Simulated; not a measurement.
**NbW: single-point calculation**

System: NbW (Cmmm, 2 atoms in the cell).
Method: DFT PBE, scalar-relativistic, plane waves, PAW, no spin polarisation.

The structure derives from a Materials Project entry. It belongs to a series of runs on one base structure; here: structure listed in a database for this formula (Cmmm, No. 65).

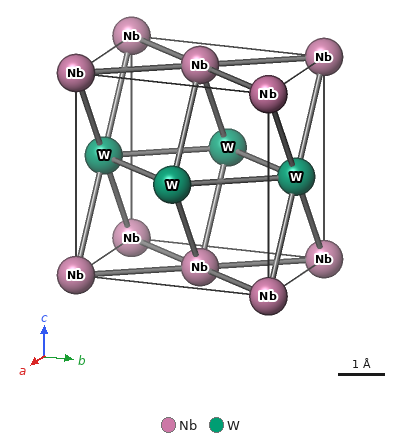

**Figure 1.** The input geometry (ball-and-stick view of the cell 2 times as large as that of the calculation, set on its symmetry axes, seen slightly off an axis). Near neighbours in the crystal (not all of them lie inside the picture): Nb has 4 Nb at 2.79 Å and 4 W at 2.81 Å; W has 4 Nb at 2.81 Å and 4 W at 2.79 Å.

## Input
```yaml
crystal:
  lattice:
    - [1.61742925, -2.2736268592, 0.0]
    - [1.61742925, 2.2736268592, 0.0]
    - [0.0, 0.0, 4.5984946638]
  atoms:
    - { symbol: Nb, position: [0.0, 0.0, 0.0] }
    - { symbol: W, position: [0.5, 0.5, 0.5] }
basis:
  ecutwfc: 420
kpoints:
  mp_grid: { grid: [6, 6, 4] }
hamiltonian:
  xc: pbe
scf:
  occupations: { method: gaussian, width: 0.1 }
  lower_state_search: "off"
output:
  forces: true
  stress: true
  eigenvalues: true
```

Launched with:
```bash
dft run input.yaml --threads 1 --pin off --max-ram 2560MiB --backend cpu --events-out ev --progress --plain --runs-dir out
```

## What the program printed
```
Engine: dft, aarch64-unknown-linux-gnu
Pseudopotentials: kind: paw
Pseudopotential: Nb, paw, valence charge 13, recommended cutoff 420 eV (normal), Nb.paw
Pseudopotential: W, paw, valence charge 14, recommended cutoff 420 eV (normal), W.paw
Functional definition: PBE
  parameter kappa = 0.804
  parameter beta = 0.06672455060314922
  exchange = pbe_x(kappa = kappa, mu = beta*pi^2/3)
  correlation = pbe_c(beta = beta)
Crystal: 2 atoms, lattice volume = 33.821 Å³
Basis set: ecut = 420 eV, 649 PW (Γ), exchange–correlation on 40×40×64 points (8 copies of the dense FFT grid, shifted against one another)
Bands: 18, of which v1, the nominal top of the filled ones, is band 14 counted from 1 (13 counted from 0)
Symmetry: 8 space group operations
Space group: Cmmm (ITA 65), of the structure as read, at distance tolerance 3.2e-5 Å
k-points: 39 of 144
Non-local potential: Nb, projectors of the file, l = 0: 3, l = 1: 2, l = 2: 2, l = 3: 1
Non-local potential: W, projectors of the file, l = 0: 3, l = 1: 2, l = 2: 2, l = 3: 1
PAW form: soft (Blöchl's): semilocal exchange-correlation on the pseudo side does not see the compensation charge
PAW one-centre angular grid: Nb, 590 points (default); XC on 64 Gauss nodes
PAW one-centre angular grid: W, 590 points (default); XC on 64 Gauss nodes
Initial density: superposition of atomic densities (neutral atoms: chi_scale 0, normalization atom), corrected by the library's trained network
Initial wavefunctions: pseudopotential atomic-orbital guess
Functional: x = pbe(κ = 0.804, μ = 0.2195149727645171), c = pbe(β = 0.06672455060314922)
SCF iter   1: F=—  HF=-14937.201428 eV  |F-HF|=—  |Δ(HF+E_count)|=         —  Δρ=3.61e-3  dr2=4.54e-3  ethr=1.77e-3  ⟨swp⟩=5.1  Hψ=3062  notcnv=0
preconditioner: auto → none  [metal: Δε(μ)=0.067 eV  Ē_g=5.168 eV  σ=0.100 eV  W_gap=0.34  n_scr=6 (ndim 8)  ℏωp=21.2 eV  f_vac=0.000  D(μ)=1.76/eV (n_scr^D=18)  sad-step TF]
SCF iter   2: F=—  HF=-14937.201492 eV  |F-HF|=—  |Δ(HF+E_count)|=   6.37e-5  Δρ=2.22e-3  dr2=2.65e-3  ethr=1.68e-5  ⟨swp⟩=1.5  Hψ=1132  notcnv=0
SCF iter   3: F=—  HF=-14937.200971 eV  |F-HF|=—  |Δ(HF+E_count)|=   5.20e-4  Δρ=3.11e-4  dr2=5.04e-5  ethr=9.80e-6  ⟨swp⟩=2.2  Hψ=897  notcnv=0
SCF iter   4: F=—  HF=-14937.200959 eV  |F-HF|=—  |Δ(HF+E_count)|=   1.27e-5  Δρ=9.18e-5  dr2=3.85e-6  ethr=1.87e-7  ⟨swp⟩=2.3  Hψ=1040  notcnv=0
SCF iter   5: F=—  HF=-14937.200958 eV  |F-HF|=—  |Δ(HF+E_count)|=   3.43e-7  Δρ=2.40e-5  dr2=2.57e-7  ethr=1.43e-8  ⟨swp⟩=2.1  Hψ=1039  notcnv=0
SCF iter   6: F=-14937.200958 eV  HF=-14937.200958 eV  |F-HF|=1.32e-9  |Δ(HF+E_count)|=   1.30e-9  Δρ=3.36e-6  dr2=3.13e-9  ethr=3.70e-10  ⟨swp⟩=5.0  Hψ=2241  notcnv=0
the search or the solves at the SCF's close seem to have found levels that the self-consistency loop had missed (the run counts 1). By its estimate they hold under 1e-12 electrons; where the run keeps them, the occupations were computed again with them
SCF 1 converged in 6 iterations: F = -14937.200958 eV  dr2 = 3.13e-9
  greatest PAW one-centre occupation: 1.000 electrons in one spin orbital (limit 2), on the W atom at site 1 (counted from 0), in its partial waves of l = 0
SCF converged after 6 iterations
Free energy (F): -14937.200958 eV
Harris-Foulkes:  -14937.200958 eV  (|F-HF|=1.32e-9)
Internal energy: -14937.192182 eV  (E = F + TS)
E sigma→0 (E₀):  -14937.196570 eV
Entropy (-TS):   -0.008776 eV (-4.388 meV/atom)
Fermi energy:    19.731703 eV
--- Per-component energies (eV) ---
  E_band       = -153.335263
  E_kinetic    = 844.956607
  E_local      = -1304.492781  (includes V_loc(G=0)·N_el)
  E_nonlocal   = 120.564841
  E_hartree    = 435.096864
  E_xc         = -442.655145
  E_vxc        = -452.027455  (∫ρ·V_xc dr)
  E_paw        = -11635.832975  (= ΣΔE_a)
  E_vpaw       = -232.530055  (= ΣTr[D̂ρ^β])
  E_aug_tail   = -0.000055  (compensation charges beyond the density's cutoff)
  E_ewald      = -2954.829539
  E_smearing   = -0.008776  (= −TS)
  E_closure    = 0.000000  (closes the sum)
  Σ components = -14937.200958   (vs F -14937.200958, Δ=0.00e0)
--- Forces (eV/Å), atoms counted from 1 ---
  atom   1  Nb    -0.00000000     0.00000000     0.00000000
  atom   2  W      0.00000000     0.00000000     0.00000000
  max |Σ_I F_I| component: 1.97e-31 eV/Å
--- Stress (GPa, compression-positive) ---
       -0.823032       0.000000       0.000000
        0.000000       1.911655       0.000000
        0.000000       0.000000      -0.293057
  P = ⅓ Tr σ = 0.2652 GPa (2.652 kbar)
--- Band table (eV; the first three rows and the last of 39) ---
  k-point 0: bands = ["-53.6192", "-34.4564", "-17.9639", "-17.5478", "-17.3523", "-10.5297", "-10.0079", "-9.7508", "12.1718", "15.3091", "17.4154", "19.6515", "19.6819", "19.7380", "21.5255", "22.6129", "22.7300", "23.1794"]
  k-point 1: bands = ["-53.6192", "-34.4577", "-17.9424", "-17.5465", "-17.3523", "-10.5784", "-10.0133", "-9.7507", "12.7690", "15.4629", "17.6440", "19.2927", "19.5016", "20.1186", "20.3831", "22.2866", "22.7221", "23.0172"]
  k-point 2: bands = ["-53.6191", "-34.4590", "-17.9207", "-17.5451", "-17.3523", "-10.6271", "-10.0188", "-9.7506", "13.6422", "15.4542", "18.0374", "18.7751", "18.8425", "19.3078", "21.9150", "22.0623", "22.5610", "22.7130"]
  k-point 38: bands = ["-53.5257", "-34.1794", "-18.2748", "-17.9334", "-17.7600", "-11.1590", "-10.6004", "-10.3363", "16.0273", "16.5621", "17.2736", "17.4961", "19.8824", "20.4190", "20.5395", "21.5472", "25.6964", "26.2413"]
```

## Key numbers

```json
{"quantity": "outcome", "value": "converged"}
{"quantity": "space group (tolerance 0.01 Å)", "value": "Cmmm (65)"}
{"quantity": "electrons treated", "value": "27"}
{"quantity": "free energy", "value": "−14937.2010 eV"}
{"quantity": "Fermi energy", "value": "19.732 eV"}
{"quantity": "gap on the k-point mesh", "value": "none (metallic)"}
{"quantity": "pressure", "value": "0.27 GPa"}
{"quantity": "largest force (length of the vector)", "value": "under 0.001 eV/Å"}
{"quantity": "hardware", "value": "1 thread of Arm Neoverse V1, 24 GiB of memory available, shared host"}
{"quantity": "wall time", "value": "1.8 s"}
{"quantity": "peak memory", "value": "0.3 GiB"}
```

Spin–orbit coupling is left out, which matters for W.
